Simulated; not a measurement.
Geometry relaxation, with input and output: C$_{4}$H$_{10}$FGa

C$_{4}$H$_{10}$FGa, computed with RKS PBE-D4/def2-SVP.

The geometry: force-field start. Figures and captions count atoms from 1; the log counts them from 0 in places.

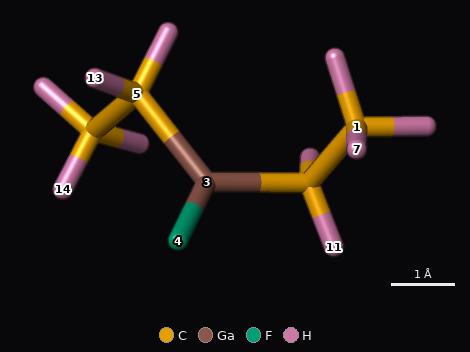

Figure 1. The starting structure (stick view, seen at a tilt; atoms are numbered from 1 in the order of the input). Sticks mark near contacts. Bond lengths as drawn: C–C 1.47 to 1.49 Å, C–Ga 1.72 to 1.80 Å, C–H 1.08 to 1.14 Å and F–Ga 1.68 Å.

The input:
```yaml
crystal:
  periodic: [false, false, false]
  atoms:
    - {symbol: C, position_ang: [-1.307200, 1.719400, -0.685500]}
    - {symbol: C, position_ang: [-1.057200, 0.327900, -1.092900]}
    - {symbol: Ga, position_ang: [0.543300, -0.052300, -0.600700]}
    - {symbol: F, position_ang: [1.861100, 0.461000, -1.516500]}
    - {symbol: C, position_ang: [0.993600, -0.336200, 1.118900]}
    - {symbol: C, position_ang: [0.976700, -1.825100, 1.008100]}
    - {symbol: H, position_ang: [-0.606300, 2.448200, -1.188300]}
    - {symbol: H, position_ang: [-2.348600, 2.050200, -1.014600]}
    - {symbol: H, position_ang: [-1.259000, 1.891700, 0.445300]}
    - {symbol: H, position_ang: [-1.759400, -0.358700, -0.564400]}
    - {symbol: H, position_ang: [-1.151600, 0.212500, -2.171400]}
    - {symbol: H, position_ang: [0.248200, 0.006100, 1.891200]}
    - {symbol: H, position_ang: [1.945900, 0.042400, 1.448400]}
    - {symbol: H, position_ang: [1.704200, -2.146200, 0.275700]}
    - {symbol: H, position_ang: [1.214900, -2.320900, 1.993000]}
    - {symbol: H, position_ang: [-0.021500, -2.142500, 0.697700]}
basis:
  gaussian: {orbitals: def2-SVP}
hamiltonian: {xc: pbe, dispersion: d4}
relax: {f_tol: 0.03, max_steps: 200}
```

Machine: 4 threads of Arm Neoverse V2, 23 GiB of memory available, shared host.

Launched with:
```bash
dft run in.yaml --threads 4 --pin off --events-out ev --progress --plain --max-ram 11315MiB
```

Log:
```
Functional definition: PBE
  name "PBE"
  cite "Perdew, Burke & Ernzerhof, Phys. Rev. Lett. 77, 3865 (1996) doi:10.1103/PhysRevLett.77.3865"
  parent pbe
  parameter kappa = 0.804
  parameter beta = 0.06672455060314922
  exchange = pbe_x(kappa = kappa, mu = beta*pi^2/3)
  correlation = pbe_c(beta = beta)
1715 factors; their error is unknown
mean field evaluation 1: about -59354.4811 eV, gradient 1.0e2 eV
mean field evaluation 2: about -59312.1678 eV, gradient 1.6e2 eV
mean field evaluation 4: about -59376.5604 eV, gradient 1.3e1 eV
mean field evaluation 8: about -59376.8854 eV, gradient 2.0e-1 eV
mean field evaluation 16: about -59376.8076 eV, gradient 4.7e-4 eV
mean field -59376.80758933 eV, -2182.0574318620 hartree, gradient 4.3e-5 eV, S^2 0.000000; 0 other end points of the search recorded, 0 dependent functions left out
the calculation of the forces begins
reference -59376.80763119 eV, -2182.0574334004 hartree; 37, 37 occupied and 115, 115 virtual orbitals, 1715 factors
relax step   1: F+E_penalty+E_count = -59377.16084800 eV  Δ(F+E_penalty+E_count) = +0.000e0 eV  max|allowed force component| = 5.271e0 eV/Å  Δτ_max = 0.0000 Å  (29 SCF iters, accepted)
these checks for a lower state are left out or cut short: starts, cluster_reference, orbital_swaps, neighbouring_geometries, increment
1715 factors; their error is unknown
mean field -59378.31847809 eV, -2182.1129559999 hartree, gradient 2.5e-5 eV, S^2 0.000000; 0 other end points of the search recorded, 0 dependent functions left out
[... from here on the field's lines of each further geometry are left out, up to the last ...]
relax step   2: F+E_penalty+E_count = -59378.65348589 eV  Δ(F+E_penalty+E_count) = -1.493e0 eV  max|allowed force component| = 2.031e0 eV/Å  Δτ_max = 0.1967 Å  (35 SCF iters, accepted)
relax step   3: F+E_penalty+E_count = -59378.96186887 eV  Δ(F+E_penalty+E_count) = -3.084e-1 eV  max|allowed force component| = 7.685e-1 eV/Å  Δτ_max = 0.1958 Å  (35 SCF iters, accepted)
relax step   4: F+E_penalty+E_count = -59379.02945125 eV  Δ(F+E_penalty+E_count) = -6.758e-2 eV  max|allowed force component| = 3.101e-1 eV/Å  Δτ_max = 0.2000 Å  (29 SCF iters, accepted)
relax step   5: F+E_penalty+E_count = -59379.06180678 eV  Δ(F+E_penalty+E_count) = -3.236e-2 eV  max|allowed force component| = 1.584e-1 eV/Å  Δτ_max = 0.1519 Å  (28 SCF iters, accepted)
relax step   6: F+E_penalty+E_count = -59379.07143610 eV  Δ(F+E_penalty+E_count) = -9.629e-3 eV  max|allowed force component| = 1.676e-1 eV/Å  Δτ_max = 0.1363 Å  (30 SCF iters, accepted)
relax step   7: F+E_penalty+E_count = -59379.07580955 eV  Δ(F+E_penalty+E_count) = -4.373e-3 eV  max|allowed force component| = 9.708e-2 eV/Å  Δτ_max = 0.0753 Å  (28 SCF iters, accepted)
relax step   8: F+E_penalty+E_count = -59379.07762963 eV  Δ(F+E_penalty+E_count) = -1.820e-3 eV  max|allowed force component| = 3.323e-2 eV/Å  Δτ_max = 0.0543 Å  (28 SCF iters, accepted)
relax step   9: F+E_penalty+E_count = -59379.07802470 eV  Δ(F+E_penalty+E_count) = -3.951e-4 eV  max|allowed force component| = 3.089e-2 eV/Å  Δτ_max = 0.0350 Å  (31 SCF iters, accepted)
relax step  10: F+E_penalty+E_count = -59379.07836427 eV  Δ(F+E_penalty+E_count) = -3.396e-4 eV  max|allowed force component| = 2.210e-2 eV/Å  Δτ_max = 0.0235 Å  (31 SCF iters, accepted)
relax step  11: F+E_penalty+E_count = -59379.07895571 eV  Δ(F+E_penalty+E_count) = -5.914e-4 eV  max|allowed force component| = 3.370e-2 eV/Å  Δτ_max = 0.0484 Å  (29 SCF iters, accepted)
relax step  12: F+E_penalty+E_count = -59379.07902384 eV  Δ(F+E_penalty+E_count) = -6.813e-5 eV  max|allowed force component| = 9.868e-2 eV/Å  Δτ_max = 0.1060 Å  (29 SCF iters, accepted)
relax step  13: F+E_penalty+E_count = -59379.08014553 eV  Δ(F+E_penalty+E_count) = -1.122e-3 eV  max|allowed force component| = 6.353e-2 eV/Å  Δτ_max = 0.0239 Å  (31 SCF iters, accepted)
relax step  14: F+E_penalty+E_count = -59379.08096238 eV  Δ(F+E_penalty+E_count) = -8.168e-4 eV  max|allowed force component| = 4.482e-2 eV/Å  Δτ_max = 0.0342 Å  (30 SCF iters, accepted)
relax step  15: F+E_penalty+E_count = -59379.08120047 eV  Δ(F+E_penalty+E_count) = -2.381e-4 eV  max|allowed force component| = 1.384e-1 eV/Å  Δτ_max = 0.1686 Å  (28 SCF iters, accepted)
relax step  16: F+E_penalty+E_count = -59379.08306172 eV  Δ(F+E_penalty+E_count) = -1.861e-3 eV  max|allowed force component| = 5.281e-2 eV/Å  Δτ_max = 0.0269 Å  (30 SCF iters, accepted)
relax step  17: F+E_penalty+E_count = -59379.08402893 eV  Δ(F+E_penalty+E_count) = -9.672e-4 eV  max|allowed force component| = 2.773e-2 eV/Å  Δτ_max = 0.0328 Å  (30 SCF iters, accepted)
relax step  18: F+E_penalty+E_count = -59379.08576127 eV  Δ(F+E_penalty+E_count) = -1.732e-3 eV  max|allowed force component| = 3.140e-2 eV/Å  Δτ_max = 0.0903 Å  (29 SCF iters, accepted)
relax step  19: F+E_penalty+E_count = -59379.08053532 eV  Δ(F+E_penalty+E_count) = +5.226e-3 eV  max|allowed force component| = 2.201e-1 eV/Å  Δτ_max = 0.1956 Å  (29 SCF iters, rejected (line search))
relax step  20: F+E_penalty+E_count = -59379.08014658 eV  Δ(F+E_penalty+E_count) = +5.615e-3 eV  max|allowed force component| = 1.227e-1 eV/Å  Δτ_max = 0.0266 Å  (30 SCF iters, rejected (line search))
relax step  21: F+E_penalty+E_count = -59379.08614267 eV  Δ(F+E_penalty+E_count) = -3.814e-4 eV  max|allowed force component| = 1.231e-2 eV/Å  Δτ_max = 0.0129 Å  (31 SCF iters, accepted)
the calculation of the forces begins
reference -59378.78075144 eV, -2182.1299442321 hartree; 37, 37 occupied and 115, 115 virtual orbitals, 1715 factors
relax step  22: F+E_penalty+E_count = -59379.08820902 eV  Δ(F+E_penalty+E_count) = -2.066e-3 eV  max|allowed force component| = 2.037e-2 eV/Å  Δτ_max = 0.0978 Å  (29 SCF iters, accepted)
```

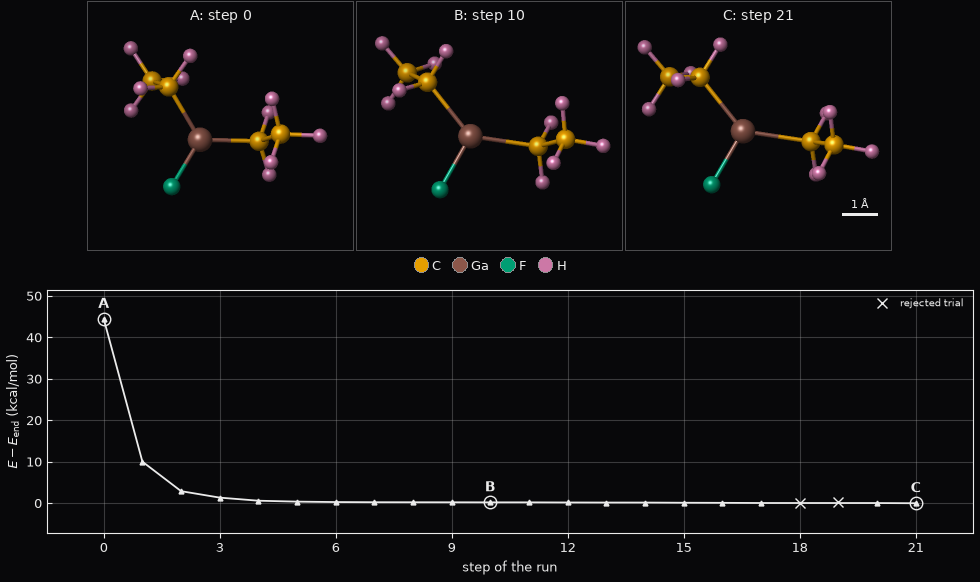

Figure 2. Frames of the relaxation (ball-and-stick view, seen at a tilt) above the curves, on which the letters mark them (the first geometry is step 0 here and step 1 in the log).

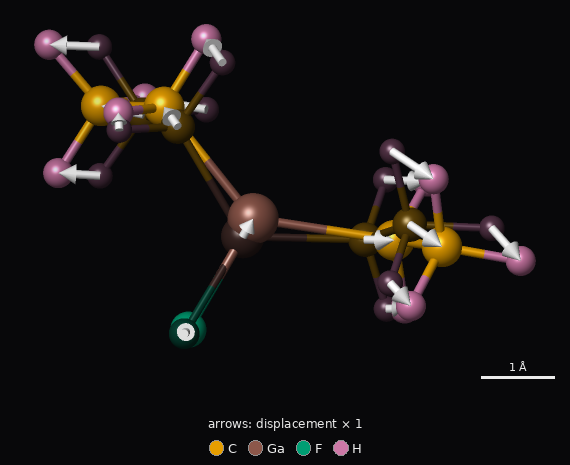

Figure 3. Start (faint) and end (solid) with the displacements as white arrows, at true length (ball-and-stick view, seen at a tilt). The two geometries are laid on each other by the best rigid fit. The energy falls by 44.4 kcal/mol in 21 geometry steps. Largest force component: 5.3 eV/Å at the start, 0.02 eV/Å at the end. The line search rejected the trial steps at points 18, 19 (counted from 0) and went back. The largest move after the best rigid fit is that of H16, 0.96 Å. By element the largest moves are H 0.96 Å, C 0.62 Å, F 0.32 Å, Ga 0.30 Å. Distances before and after: C2–Ga3 1.717 → 1.983 Å, Ga3–C5 1.800 → 1.983 Å, Ga3–F4 1.685 → 1.794 Å, C1–C2 1.471 → 1.538 Å. Among the angles that change: Ga3–C5–C6 94.8° → 112.6°, C2–Ga3–C5 122.8° → 137.0°, Ga3–C5–H13 117.3° → 106.0°. (Atoms are counted from 1 in the order of the input.)

```
1715 factors; their error is unknown
mean field -59378.78070744 eV, -2182.1299426154 hartree, gradient 2.6e-5 eV, S^2 0.000000; 1 other end points of the search recorded, 0 dependent functions left out
the calculation of the forces begins
reference -59378.78075144 eV, -2182.1299442321 hartree; 37, 37 occupied and 115, 115 virtual orbitals, 1715 factors
Total energy: -59379.08825301 eV, -2182.1412447064 hartree
Atom 0 at    -1.546467     2.176194    -1.018000 Å, force     0.001313    -0.013443    -0.004123 eV/Å
Atom 1 at    -1.356338     0.654773    -1.144619 Å, force    -0.007790     0.020178     0.006852 eV/Å
Atom 2 at     0.363820     0.034594    -0.377192 Å, force    -0.008334    -0.016846    -0.001785 eV/Å
Atom 3 at     1.711285     0.188742    -1.551698 Å, force     0.007101     0.003519    -0.005946 eV/Å
Atom 4 at     0.996271    -0.712980     1.346840 Å, force     0.017067    -0.011339     0.011201 eV/Å
Atom 5 at     1.436943    -2.182115     1.229367 Å, force    -0.011675     0.014053    -0.005427 eV/Å
Atom 6 at    -0.733028     2.738549    -1.522047 Å, force    -0.008499    -0.006569     0.005737 eV/Å
Atom 7 at    -2.502502     2.508926    -1.476537 Å, force     0.007005    -0.000011     0.000104 eV/Å
Atom 8 at    -1.567699     2.509080     0.041357 Å, force     0.003785     0.001897    -0.008637 eV/Å
Atom 9 at    -2.188901     0.110382    -0.650130 Å, force     0.007054     0.006366    -0.004959 eV/Å
Atom 10 at    -1.354563     0.347512    -2.211850 Å, force    -0.000267    -0.000188     0.009769 eV/Å
Atom 11 at     0.202101    -0.591287     2.113674 Å, force     0.012426    -0.006699    -0.006823 eV/Å
Atom 12 at     1.850093    -0.074668     1.663187 Å, force    -0.019273    -0.010225    -0.000860 eV/Å
Atom 13 at     2.236715    -2.313287     0.471151 Å, force    -0.016612     0.007957     0.010207 eV/Å
Atom 14 at     1.833116    -2.569687     2.192635 Å, force    -0.003670     0.004747    -0.006855 eV/Å
Atom 15 at     0.596255    -2.847226     0.937861 Å, force     0.020367     0.006601     0.001544 eV/Å
Dipole moment:    -0.402252    -0.041653     0.351696 e Å
```

Trajectory as extended XYZ (Å, eV, eV/Å), 7 of the 22 frames kept, from step=1 to step=22:
```
16
Properties=species:S:1:pos:R:3:forces:R:3 step=1 energy=-59377.16085
C    -1.3072    1.7194   -0.6855   -1.0644   2.6780   0.6250
C    -1.0572    0.3279   -1.0929   -5.2706  -0.9868  -1.9867
Ga    0.5433   -0.0523   -0.6007    2.5574   0.0601   1.0557
F     1.8611    0.4610   -1.5165    2.7310   0.7159  -2.2464
C     0.9936   -0.3362    1.1189   -0.2047   0.3523   3.4904
C     0.9767   -1.8251    1.0081    0.1511  -0.9084   1.8788
H    -0.6063    2.4482   -1.1883   -0.2585  -0.2843   0.3991
H    -2.3486    2.0502   -1.0146    0.6977  -0.1134   0.3739
H    -1.2590    1.8917    0.4453    0.0715  -0.1175  -0.9831
H    -1.7594   -0.3587   -0.5644   -0.1477   0.0582  -0.3969
H    -1.1516    0.2125   -2.1714   -0.5506  -0.1286  -0.6539
H     0.2482    0.0061    1.8912    0.2025  -0.0909  -0.4592
H     1.9459    0.0424    1.4484    1.0392   0.3260   0.2104
H     1.7042   -2.1462    0.2757    0.6840  -0.7122  -0.6259
H     1.2149   -2.3209    1.9930   -0.1218  -0.1813  -0.5440
H    -0.0215   -2.1425    0.6977   -0.5162  -0.6670  -0.1374
16
Properties=species:S:1:pos:R:3:forces:R:3 step=5 energy=-59379.06181
C    -1.6474    1.9890   -0.8308    0.0393  -0.1483  -0.0122
C    -1.1534    0.5835   -1.2312    0.0002   0.0834   0.0100
Ga    0.6499    0.1535   -0.5142   -0.0134   0.0330  -0.0701
F     1.9724    0.2919   -1.7199   -0.0551   0.0064   0.0638
C     1.2255   -0.5358    1.2525   -0.0286  -0.1584  -0.0301
C     1.1226   -2.0764    1.2383   -0.0092  -0.0151   0.0310
H    -0.9916    2.7878   -1.2356   -0.0146  -0.0066   0.0058
H    -2.6741    2.1839   -1.2093    0.0241   0.0149   0.0052
H    -1.6801    2.1179    0.2725   -0.0103   0.0185  -0.0275
H    -1.8469   -0.1977   -0.8476    0.0027   0.0371  -0.0218
H    -1.1191    0.4715   -2.3358    0.0089   0.0103   0.0427
H     0.5694   -0.1068    2.0384   -0.0053   0.0210  -0.0005
H     2.2625   -0.2059    1.4657   -0.0054   0.0018  -0.0017
H     1.8635   -2.5254    0.5423   -0.0484   0.0056   0.0293
H     1.3081   -2.5210    2.2432    0.0047   0.0567  -0.0859
H     0.1159   -2.4326    0.9156    0.1104   0.0397   0.0620
16
Properties=species:S:1:pos:R:3:forces:R:3 step=8 energy=-59379.07763
C    -1.6432    2.0159   -0.8577   -0.0043   0.0332  -0.0010
C    -1.1943    0.6044   -1.2688   -0.0072  -0.0173  -0.0053
Ga    0.5712    0.1175   -0.5068    0.0110   0.0136   0.0109
F     1.9197    0.3964   -1.6556   -0.0047  -0.0057  -0.0002
C     1.1960   -0.5920    1.2377    0.0004  -0.0019   0.0028
C     1.1755   -2.1287    1.2916    0.0002  -0.0159   0.0120
H    -0.9294    2.7948   -1.1994   -0.0063  -0.0144   0.0041
H    -2.6332    2.2760   -1.2908    0.0104  -0.0074   0.0004
H    -1.7390    2.1235    0.2436    0.0004  -0.0033  -0.0033
H    -1.9386   -0.1542   -0.9442    0.0003   0.0080  -0.0001
H    -1.1080    0.5221   -2.3721    0.0033  -0.0008   0.0003
H     0.5602   -0.1628    2.0413    0.0010  -0.0025   0.0005
H     2.2247   -0.2060    1.3964   -0.0123  -0.0001  -0.0069
H     1.8285   -2.5784    0.5145   -0.0114   0.0015   0.0128
H     1.5323   -2.5093    2.2738   -0.0076   0.0055  -0.0306
H     0.1548   -2.5415    1.1404    0.0269   0.0075   0.0036
16
Properties=species:S:1:pos:R:3:forces:R:3 step=11 energy=-59379.07896
C    -1.6375    2.0546   -0.8927    0.0084  -0.0337  -0.0006
C    -1.2252    0.6160   -1.2509   -0.0003   0.0176   0.0107
Ga    0.5237    0.1017   -0.4676    0.0026   0.0206   0.0040
F     1.8722    0.3467   -1.6244    0.0082  -0.0027  -0.0096
C     1.1693   -0.6104    1.2678   -0.0135  -0.0106   0.0056
C     1.2262   -2.1475    1.2833    0.0068  -0.0030  -0.0097
H    -0.8898    2.7994   -1.2363   -0.0001  -0.0063   0.0006
H    -2.6059    2.3311   -1.3618   -0.0040   0.0029  -0.0008
H    -1.7606    2.1952    0.2019    0.0041   0.0039  -0.0036
H    -1.9949   -0.1097   -0.9115   -0.0046   0.0082  -0.0024
H    -1.1265    0.4962   -2.3499   -0.0033  -0.0029   0.0041
H     0.5166   -0.2314    2.0829    0.0055  -0.0060  -0.0063
H     2.1790   -0.1782    1.4310   -0.0104  -0.0016  -0.0036
H     1.8804   -2.5464    0.4798   -0.0110   0.0068   0.0124
H     1.6266   -2.5336    2.2451   -0.0018   0.0012   0.0029
H     0.2236   -2.6062    1.1474    0.0133   0.0055  -0.0037
16
Properties=species:S:1:pos:R:3:forces:R:3 step=15 energy=-59379.08120
C    -1.5845    2.1236   -0.9540    0.0553   0.0308   0.0184
C    -1.2976    0.6301   -1.1958   -0.0553  -0.0172  -0.0036
Ga    0.4426    0.0603   -0.4321   -0.0042   0.0232  -0.0051
F     1.7911    0.2554   -1.5996   -0.0083  -0.0067   0.0043
C     1.0699   -0.6551    1.3069    0.0573  -0.0257   0.0650
C     1.3432   -2.1723    1.2532   -0.0341   0.0123  -0.0799
H    -0.8034    2.7746   -1.4069   -0.0808  -0.0615   0.0412
H    -2.5586    2.4296   -1.3944    0.0307   0.0007   0.0041
H    -1.6313    2.3749    0.1299    0.0078  -0.0294  -0.0941
H    -2.1043   -0.0011   -0.7591    0.0610   0.0482  -0.0345
H    -1.2601    0.4045   -2.2841   -0.0097   0.0243   0.0647
H     0.3175   -0.4124    2.0918    0.0818  -0.0365  -0.0727
H     2.0006   -0.0964    1.5627   -0.1206  -0.0803  -0.0252
H     2.1142   -2.4307    0.4915   -0.1083   0.0535   0.0953
H     1.7120   -2.5515    2.2307   -0.0110  -0.0178  -0.0230
H     0.4259   -2.7561    1.0033    0.1384   0.0820   0.0452
16
Properties=species:S:1:pos:R:3:forces:R:3 step=19 energy=-59379.08054 accepted=F
C    -1.5273    2.1943   -1.0373    0.0986  -0.0367  -0.0051
C    -1.3792    0.6586   -1.1254   -0.1033   0.0696  -0.0018
Ga    0.3387    0.0209   -0.3670    0.0011  -0.0097   0.0050
F     1.6876    0.1637   -1.5427   -0.0142   0.0016   0.0077
C     0.9635   -0.7287    1.3594    0.0573  -0.0957   0.1315
C     1.4716   -2.1848    1.2192   -0.0420   0.0620  -0.1391
H    -0.7071    2.7232   -1.5776   -0.1286  -0.1000   0.0961
H    -2.4841    2.5394   -1.4851    0.0112  -0.0113  -0.0089
H    -1.5201    2.5622    0.0149    0.0214  -0.0665  -0.1217
H    -2.2196    0.1460   -0.5991    0.1277   0.0945  -0.0908
H    -1.4004    0.3196   -2.1870   -0.0155   0.0560   0.1266
H     0.1399   -0.6519    2.1124    0.2117  -0.0434  -0.1583
H     1.7869   -0.0540    1.7066   -0.1799  -0.1786  -0.0558
H     2.3027   -2.2657    0.4761   -0.2201   0.0432   0.1624
H     1.8588   -2.5777    2.1836    0.0063   0.0192   0.0069
H     0.6652   -2.8878    0.8930    0.1684   0.1957   0.0451
16
Properties=species:S:1:pos:R:3:forces:R:3 step=22 energy=-59379.08821
C    -1.5465    2.1762   -1.0180    0.0013  -0.0134  -0.0041
C    -1.3563    0.6548   -1.1446   -0.0078   0.0202   0.0069
Ga    0.3638    0.0346   -0.3772   -0.0083  -0.0168  -0.0018
F     1.7113    0.1887   -1.5517    0.0071   0.0035  -0.0059
C     0.9963   -0.7130    1.3468    0.0171  -0.0113   0.0112
C     1.4369   -2.1821    1.2294   -0.0117   0.0141  -0.0054
H    -0.7330    2.7385   -1.5220   -0.0085  -0.0066   0.0057
H    -2.5025    2.5089   -1.4765    0.0070   0.0000   0.0001
H    -1.5677    2.5091    0.0414    0.0038   0.0019  -0.0086
H    -2.1889    0.1104   -0.6501    0.0071   0.0064  -0.0050
H    -1.3546    0.3475   -2.2119   -0.0003  -0.0002   0.0098
H     0.2021   -0.5913    2.1137    0.0124  -0.0067  -0.0068
H     1.8501   -0.0747    1.6632   -0.0193  -0.0102  -0.0009
H     2.2367   -2.3133    0.4712   -0.0166   0.0080   0.0102
H     1.8331   -2.5697    2.1926   -0.0037   0.0047  -0.0069
H     0.5963   -2.8472    0.9379    0.0204   0.0066   0.0015
```

Summary:

```tsv
quantity	value
outcome	converged
total energy	−59379.0883 eV
mean-field energy	−59378.7808 eV
dispersion energy	−0.3075 eV
SCF solution under orbital rotations	stable
largest force (length of the vector) at the end	0.023 eV/Å
dipole moment	2.57 D
wall time	50 s (CPU time 3.1 min)
peak memory	0.23 GiB
```
